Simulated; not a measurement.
**Single-point calculation of Eu (part 1 of 2)**

The run: single-point calculation of Eu (Im-3m, 1 atom in the cell). Method and program: DFT, PBE, all-electron LAPW, scalar-relativistic, spin-polarised.

The structure derives from an entry of the Crystallography Open Database. It belongs to a series of runs on one base structure; here: total moment held at 0 μB, LAPW. Figures and captions count atoms from 1; the log counts them from 0 in places.

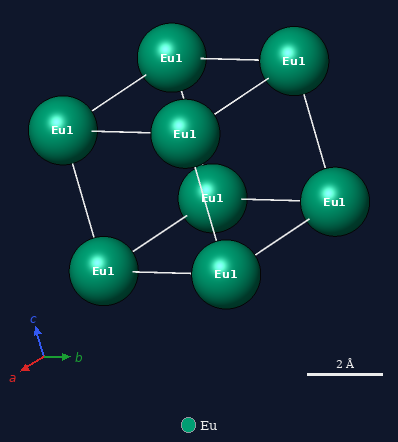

**Figure 1.** The input geometry (spheres-only view of the cell of the calculation, seen at an oblique angle; atoms are numbered from 1 in the order of the input).

The input:
```yaml
crystal:
  lattice:
    - [-2.303, 2.303, 2.303]
    - [2.303, -2.303, 2.303]
    - [2.303, 2.303, -2.303]
  atoms:
    - { symbol: Eu, position: [0.0, 0.0, 0.0] }
magnetization:
  spin_polarized: true
  initial_magnetization: 0.0
  spin_locking: { lock_magnetization: hard }
kpoints:
  mp_grid: { grid: [10, 10, 10] }
scf:
  occupations: { method: fermi_dirac, width: 0.05 }
hamiltonian:
  xc: pbe
  pseudopotentials: { kind: all_electron, lapw: { basis_error: 0.0005 } }
output:
  forces: true
  stress: true
  eigenvalues: false
```

Launch command:
```bash
dft run input.yaml --threads 1 --pin off --max-ram 3072MiB --backend cpu --events-out ev --progress --plain --runs-dir out
```

The program's output:
```
settings of this run that can trade accuracy for cost: output.eigenvalues: false. Do not mix this run's numbers with those of runs without the same settings; the input reference describes each key
LAPW: plane waves up to 6.656 Å⁻¹, error target 5.0e-4 eV per atom; small_component_spin mean_spin; Eu in spheres of 1.994 Å, 27 of its electrons in bands, Dirac shells [] (how accurate: hamiltonian.pseudopotentials.lapw.basis_error, Limitations)
band count auto-derived: 20 (N_el = 27.0; filled up to band 14; 18 by the electrons, moments and atoms)
Engine: dft, aarch64-unknown-linux-gnu
Pseudopotentials: kind: all_electron
Pseudopotential: Eu, LAPW, valence charge 27, lapw/all_electron/scalar/gaussian/Eu, Koelling and Harmon's equation, gaussian nucleus
Functional definition: PBE
  parameter kappa = 0.804
  parameter beta = 0.06672455060314922
  exchange = pbe_x(kappa = kappa, mu = beta*pi^2/3)
  correlation = pbe_c(beta = beta)
Crystal: 1 atoms, lattice volume = 48.859 Å³
Basis set: ecut = 168.79303550580548 eV, 225 PW (Γ), exchange–correlation at level 2
Bands: 20, of which v1, the nominal top of the filled ones, is band 14 counted from 1 (13 counted from 0)
Symmetry: 48 space group operations
Space group: Im-3m (ITA 229), of the structure as read, at distance tolerance 3.7e-5 Å
k-points: 47 of 1000
Non-local potential: Eu, projectors of the file, none
Initial density: superposition of atomic densities (chi_scale 0.1, normalization cell)
Initial wavefunctions: plane waves of lowest kinetic energy (no species holds an atomic orbital)
Functional: x = pbe(κ = 0.804, μ = 0.2195149727645171), c = pbe(β = 0.06672455060314922)
iter 1 solved again at ethr=4.17e-3 eV; its pass at ethr=1.00e-1 eV (dr2=1.13e0 eV) is discarded
SCF iter   1: F=—  HF=-295067.739829 eV  |F-HF|=—  |Δ(HF+E_count)|=         —  Δρ=2.13e-2 (↑2.13e-2 ↓2.13e-2)  dr2=1.13e0  dr2_m=0.00e0  M=0.000 μB ∫|m|=0.000 μB  β_m=0.30  ethr=4.17e-3  ⟨swp⟩=2.0  Hψ=5782  notcnv=0
preconditioner: auto → Kerker (q_TF=auto, 2.472 Å⁻¹)  [metal: Δε(μ)=0.001 eV  Ē_g=1.623 eV  σ=0.050 eV  W_gap=0.01  n_scr=12 (ndim 8)  ℏωp=15.9 eV  f_vac=0.000  D(μ)=27.56/eV (n_scr^D=886)]
spin=Collinear: Kerker preconditioning applied to the charge; magnetization (m = ρ↑ − ρ↓) channel mixes plain (no charge-response kernel on spin).
SCF iter   2: F=—  HF=-295113.570080 eV  |F-HF|=—  |Δ(HF+E_count)|=    4.58e1  Δρ=1.84e-2 (↑1.84e-2 ↓1.84e-2)  dr2=7.75e-1  dr2_m=0.00e0  M=0.000 μB ∫|m|=0.000 μB  β_m=0.16  ethr=4.17e-3  ⟨swp⟩=3.0  Hψ=3030  notcnv=0
preconditioner: auto → none  [insulator: Δε(μ)=11.625 eV  Ē_g=18.180 eV  σ=0.050 eV  W_gap=0.59  n_scr=12 (ndim 8)  ℏωp=20.6 eV  f_vac=0.000  D(μ)=63.85/eV (n_scr^D=1960)  ε∞_Penn≈2.3]
SCF iter   3: F=—  HF=-295083.549692 eV  |F-HF|=—  |Δ(HF+E_count)|=    3.00e1  Δρ=1.72e-2 (↑1.72e-2 ↓1.72e-2)  dr2=7.19e-1  dr2_m=0.00e0  M=0.000 μB ∫|m|=0.000 μB  β_m=0.23  ethr=2.87e-3  ⟨swp⟩=2.5  Hψ=2887  notcnv=0
iter 4 solved again at ethr=2.09e-5 eV; its pass at ethr=2.66e-3 eV (dr2=5.63e-3 eV) is discarded
SCF iter   4: F=—  HF=-295063.903758 eV  |F-HF|=—  |Δ(HF+E_count)|=    1.96e1  Δρ=1.84e-3 (↑1.84e-3 ↓1.84e-3)  dr2=5.65e-3  dr2_m=0.00e0  M=0.000 μB ∫|m|=0.000 μB  β_m=0.22  ethr=2.09e-5  ⟨swp⟩=2.7  Hψ=5031  notcnv=0
SCF iter   5: F=—  HF=-295063.843194 eV  |F-HF|=—  |Δ(HF+E_count)|=         —  Δρ=2.07e-3 (↑2.07e-3 ↓2.07e-3)  dr2=1.28e-2  dr2_m=0.00e0  M=0.000 μB ∫|m|=0.000 μB  β_m=0.40  ethr=2.09e-5  ⟨swp⟩=2.3  Hψ=2982  notcnv=0
the basis was enlarged: its passes take 4.9 MiB over the memory plan, 2 of 2 planned eigensolver slots
SCF iter   6: F=—  HF=-295063.844920 eV  |F-HF|=—  |Δ(HF+E_count)|=   1.73e-3  Δρ=1.12e-3 (↑1.12e-3 ↓1.12e-3)  dr2=3.60e-3  dr2_m=0.00e0  M=0.000 μB ∫|m|=0.000 μB  β_m=0.70  ethr=2.09e-5  ⟨swp⟩=2.0  Hψ=2943  notcnv=0
SCF iter   7: F=—  HF=-295063.851843 eV  |F-HF|=—  |Δ(HF+E_count)|=   6.92e-3  Δρ=5.62e-4 (↑5.62e-4 ↓5.62e-4)  dr2=5.09e-4  dr2_m=0.00e0  M=0.000 μB ∫|m|=0.000 μB  β_m=0.85  ethr=1.33e-5  ⟨swp⟩=2.0  Hψ=2863  notcnv=0  recentre
SCF iter   8: F=—  HF=-295063.863547 eV  |F-HF|=—  |Δ(HF+E_count)|=   1.17e-2  Δρ=9.47e-4 (↑9.47e-4 ↓9.47e-4)  dr2=1.98e-3  dr2_m=0.00e0  M=0.000 μB ∫|m|=0.000 μB  β_m=0.85  ethr=1.88e-6  ⟨swp⟩=2.0  Hψ=2971  notcnv=0
SCF iter   9: F=—  HF=-295063.852867 eV  |F-HF|=—  |Δ(HF+E_count)|=   1.07e-2  Δρ=5.50e-4 (↑5.50e-4 ↓5.50e-4)  dr2=4.81e-4  dr2_m=0.00e0  M=0.000 μB ∫|m|=0.000 μB  β_m=0.75  ethr=1.88e-6  ⟨swp⟩=2.0  Hψ=2969  notcnv=0
SCF iter  10: F=—  HF=-295063.847020 eV  |F-HF|=—  |Δ(HF+E_count)|=   5.85e-3  Δρ=2.22e-4 (↑2.22e-4 ↓2.22e-4)  dr2=1.26e-4  dr2_m=0.00e0  M=0.000 μB ∫|m|=0.000 μB  β_m=0.96  ethr=1.78e-6  ⟨swp⟩=2.6  Hψ=2997  notcnv=0
SCF iter  11: F=—  HF=-295063.844824 eV  |F-HF|=—  |Δ(HF+E_count)|=   2.20e-3  Δρ=1.46e-5 (↑1.46e-5 ↓1.46e-5)  dr2=2.57e-7  dr2_m=0.00e0  M=0.000 μB ∫|m|=0.000 μB  β_m=0.98  ethr=4.66e-7  ⟨swp⟩=2.0  Hψ=2977  notcnv=0
SCF iter  12: F=—  HF=-295063.844670 eV  |F-HF|=—  |Δ(HF+E_count)|=   1.54e-4  Δρ=1.42e-5 (↑1.42e-5 ↓1.42e-5)  dr2=3.58e-7  dr2_m=0.00e0  M=0.000 μB ∫|m|=0.000 μB  β_m=0.99  ethr=9.51e-10  ⟨swp⟩=3.0  Hψ=3220  notcnv=0
SCF iter  13: F=—  HF=-295063.844355 eV  |F-HF|=—  |Δ(HF+E_count)|=   3.15e-4  Δρ=1.12e-5 (↑1.12e-5 ↓1.12e-5)  dr2=3.46e-7  dr2_m=0.00e0  M=0.000 μB ∫|m|=0.000 μB  β_m=1.00  ethr=9.51e-10  ⟨swp⟩=3.0  Hψ=3419  notcnv=0
SCF iter  14: F=—  HF=-295063.844342 eV  |F-HF|=—  |Δ(HF+E_count)|=   1.37e-5  Δρ=1.06e-6 (↑1.06e-6 ↓1.06e-6)  dr2=2.53e-9  dr2_m=0.00e0  M=0.000 μB ∫|m|=0.000 μB  β_m=0.87  ethr=9.51e-10  ⟨swp⟩=2.2  Hψ=2984  notcnv=0
iter 15 did not close the SCF: its close was put off for a basis of augmented plane waves that was refined there (scf_convergence_deferred on its scf_iter line)
SCF iter  15: F=-295063.844342 eV  HF=-295063.844342 eV  |F-HF|=8.15e-10  |Δ(HF+E_count)|=   1.26e-7  Δρ=6.18e-8 (↑6.18e-8 ↓6.18e-8)  dr2=7.62e-12  dr2_m=0.00e0  M=0.000 μB ∫|m|=0.000 μB  β_m=0.86  ethr=9.37e-12  ⟨swp⟩=2.9  Hψ=3041  notcnv=0
SCF iter  16: F=—  HF=-295063.844464 eV  |F-HF|=—  |Δ(HF+E_count)|=         —  Δρ=2.69e-7 (↑2.69e-7 ↓2.69e-7)  dr2=9.22e-11  dr2_m=0.00e0  M=0.000 μB ∫|m|=0.000 μB  β_m=0.86  ethr=2.00e-12 (applied; sched 1.00e-12)  ⟨swp⟩=4.0  Hψ=3330  notcnv=0
the basis was enlarged: its passes take 8.0 MiB over the memory plan, 2 of 2 planned eigensolver slots
SCF iter  17: F=—  HF=-295063.844461 eV  |F-HF|=—  |Δ(HF+E_count)|=   2.75e-6  Δρ=6.04e-7 (↑6.04e-7 ↓6.04e-7)  dr2=4.83e-10  dr2_m=0.00e0  M=0.000 μB ∫|m|=0.000 μB  β_m=0.88  ethr=2.22e-12 (applied; sched 1.00e-12)  ⟨swp⟩=3.2  Hψ=3524  notcnv=0
SCF iter  18: F=-295063.844459 eV  HF=-295063.844459 eV  |F-HF|=1.16e-10  |Δ(HF+E_count)|=   1.55e-6  Δρ=4.17e-8 (↑4.17e-8 ↓4.17e-8)  dr2=4.85e-12  dr2_m=0.00e0  M=0.000 μB ∫|m|=0.000 μB  ethr=2.19e-12 (applied; sched 1.00e-12)  ⟨swp⟩=3.1  Hψ=3511  notcnv=0
SCF 1 converged in 18 iterations: F = -295063.844459 eV  dr2 = 4.85e-12
Following the negative reading down, search 1: the free energy F (with its fill's electron-count term) along its direction. At the converged state itself: F - F(close) = +1.746e-10 eV
  point 1 (+, 4.0e-4 eV away): F - F(close) = -4.019e-5 eV
  point 2 (+, 1.6e-3 eV away): F - F(close) = -1.583e-4 eV
  point 3 (+, 6.4e-3 eV away): F - F(close) = -6.155e-4 eV
  point 4 (+, 2.6e-2 eV away): F - F(close) = -2.300e-3 eV
  point 5 (+, 1.0e-1 eV away): F - F(close) = -7.553e-3 eV
  point 6 (+, 4.1e-1 eV away): F - F(close) = -1.393e-2 eV
  point 7 (+, 1.6e0 eV away): F - F(close) = +3.565e-2 eV
  point 8 (-, 2.6e-2 eV away): F - F(close) = -2.709e-3 eV
  point 9 (-, 1.0e-1 eV away): F - F(close) = -1.072e-2 eV
  point 10 (-, 4.1e-1 eV away): F - F(close) = -3.610e-2 eV
  point 11 (-, 1.6e0 eV away): F - F(close) = -5.745e-2 eV
  point 12 (-, 6.6e0 eV away): F - F(close) = +3.432e-2 eV
Initial density: handed on by an earlier stage of this run
Initial wavefunctions: those handed on with the density
iter 1 solved again at ethr=1.78e-4 eV; its pass at ethr=1.00e-1 eV (dr2=4.80e-2 eV) is discarded
SCF iter   1: F=—  HF=-295064.025588 eV  |F-HF|=—  |Δ(HF+E_count)|=         —  Δρ=4.16e-3 (↑4.16e-3 ↓4.16e-3)  dr2=4.83e-2  dr2_m=0.00e0  M=0.000 μB ∫|m|=0.000 μB  β_m=0.30  ethr=1.78e-4  ⟨swp⟩=2.0  Hψ=3995  notcnv=0
preconditioner: auto → Kerker (q_TF=auto, 2.472 Å⁻¹)  [metal: Δε(μ)=0.003 eV  Ē_g=9.565 eV  σ=0.050 eV  W_gap=0.02  n_scr=12 (ndim 8)  ℏωp=20.6 eV  f_vac=0.000  D(μ)=29.37/eV (n_scr^D=958)]
spin=Collinear: Kerker preconditioning applied to the charge; magnetization (m = ρ↑ − ρ↓) channel mixes plain (no charge-response kernel on spin).
SCF iter   2: F=—  HF=-295067.727582 eV  |F-HF|=—  |Δ(HF+E_count)|=         —  Δρ=1.53e-2 (↑1.53e-2 ↓1.53e-2)  dr2=6.21e-1  dr2_m=0.00e0  M=0.000 μB ∫|m|=0.000 μB  β_m=0.30  ethr=1.78e-4  ⟨swp⟩=3.0  Hψ=3220  notcnv=0
the basis was enlarged: its passes take 4.9 MiB over the memory plan, 2 of 2 planned eigensolver slots
SCF iter   3: F=—  HF=-295063.928644 eV  |F-HF|=—  |Δ(HF+E_count)|=    3.80e0  Δρ=1.35e-3 (↑1.35e-3 ↓1.35e-3)  dr2=4.92e-3  dr2_m=0.00e0  M=0.000 μB ∫|m|=0.000 μB  β_m=0.32  ethr=1.78e-4  ⟨swp⟩=3.0  Hψ=3113  notcnv=0
iter 4 solved again at ethr=1.33e-7 eV; its pass at ethr=1.82e-5 eV (dr2=3.58e-5 eV) is discarded
SCF iter   4: F=—  HF=-295063.909655 eV  |F-HF|=—  |Δ(HF+E_count)|=   1.90e-2  Δρ=9.84e-5 (↑9.84e-5 ↓9.84e-5)  dr2=3.59e-5  dr2_m=0.00e0  M=0.000 μB ∫|m|=0.000 μB  β_m=0.42  ethr=1.33e-7  ⟨swp⟩=2.5  Hψ=4910  notcnv=0
SCF iter   5: F=—  HF=-295063.909785 eV  |F-HF|=—  |Δ(HF+E_count)|=   1.30e-4  Δρ=1.78e-4 (↑1.78e-4 ↓1.78e-4)  dr2=1.03e-4  dr2_m=0.00e0  M=0.000 μB ∫|m|=0.000 μB  β_m=0.43  ethr=1.33e-7  ⟨swp⟩=2.0  Hψ=2980  notcnv=0  recentre
SCF iter   6: F=—  HF=-295063.909587 eV  |F-HF|=—  |Δ(HF+E_count)|=   1.98e-4  Δρ=4.46e-5 (↑4.46e-5 ↓4.46e-5)  dr2=8.07e-6  dr2_m=0.00e0  M=0.000 μB ∫|m|=0.000 μB  β_m=0.71  ethr=1.33e-7  ⟨swp⟩=2.0  Hψ=2980  notcnv=0
SCF iter   7: F=—  HF=-295063.909588 eV  |F-HF|=—  |Δ(HF+E_count)|=   4.26e-7  Δρ=1.33e-5 (↑1.33e-5 ↓1.33e-5)  dr2=5.42e-7  dr2_m=0.00e0  M=0.000 μB ∫|m|=0.000 μB  β_m=0.75  ethr=2.99e-8  ⟨swp⟩=2.0  Hψ=2980  notcnv=0
SCF iter   8: F=—  HF=-295063.909587 eV  |F-HF|=—  |Δ(HF+E_count)|=   4.92e-7  Δρ=1.22e-5 (↑1.22e-5 ↓1.22e-5)  dr2=6.11e-7  dr2_m=0.00e0  M=0.000 μB ∫|m|=0.000 μB  β_m=0.87  ethr=2.01e-9  ⟨swp⟩=2.0  Hψ=2980  notcnv=0
SCF iter   9: F=—  HF=-295063.909587 eV  |F-HF|=—  |Δ(HF+E_count)|=   5.85e-8  Δρ=4.49e-6 (↑4.49e-6 ↓4.49e-6)  dr2=8.31e-8  dr2_m=0.00e0  M=0.000 μB ∫|m|=0.000 μB  β_m=0.85  ethr=2.01e-9  ⟨swp⟩=2.0  Hψ=2980  notcnv=0
SCF iter  10: F=-295063.909587 eV  HF=-295063.909587 eV  |F-HF|=6.05e-8  |Δ(HF+E_count)|=   7.22e-9  Δρ=5.81e-7 (↑5.81e-7 ↓5.81e-7)  dr2=6.51e-10  dr2_m=0.00e0  M=0.000 μB ∫|m|=0.000 μB  ethr=3.08e-10  ⟨swp⟩=2.0  Hψ=2980  notcnv=0
SCF 2 converged in 10 iterations: F = -295063.909587 eV  dr2 = 6.51e-10
Following the negative reading down, search 2: the free energy F (with its fill's electron-count term) along its direction. At the converged state itself: F - F(close) = +1.164e-10 eV
  point 1 (+, 4.0e-4 eV away): F - F(close) = -3.400e-3 eV
  point 2 (+, 1.6e-3 eV away): F - F(close) = -1.363e-2 eV
  point 3 (+, 6.4e-3 eV away): F - F(close) = -5.489e-2 eV
  point 4 (+, 2.6e-2 eV away): F - F(close) = -2.230e-1 eV
  point 5 (+, 1.0e-1 eV away): F - F(close) = -8.064e-1 eV
  point 6 (+, 4.1e-1 eV away): F - F(close) = -1.695e0 eV
  point 7 (+, 1.6e0 eV away): F - F(close) = -2.041e0 eV
  point 8 (+, 6.6e0 eV away): F - F(close) = -2.252e0 eV
  point 9 (+, 2.6e1 eV away): F - F(close) = -1.046e0 eV
iter 1 solved again at ethr=1.66e-6 eV; its pass at ethr=1.00e-1 eV (dr2=4.48e-4 eV) is discarded
```

The run behind this needed 3.9 min (wall time) on one thread of Arm Neoverse V1, with a peak memory of 0.5 GiB. The host was shared with other jobs. The program was a development build.
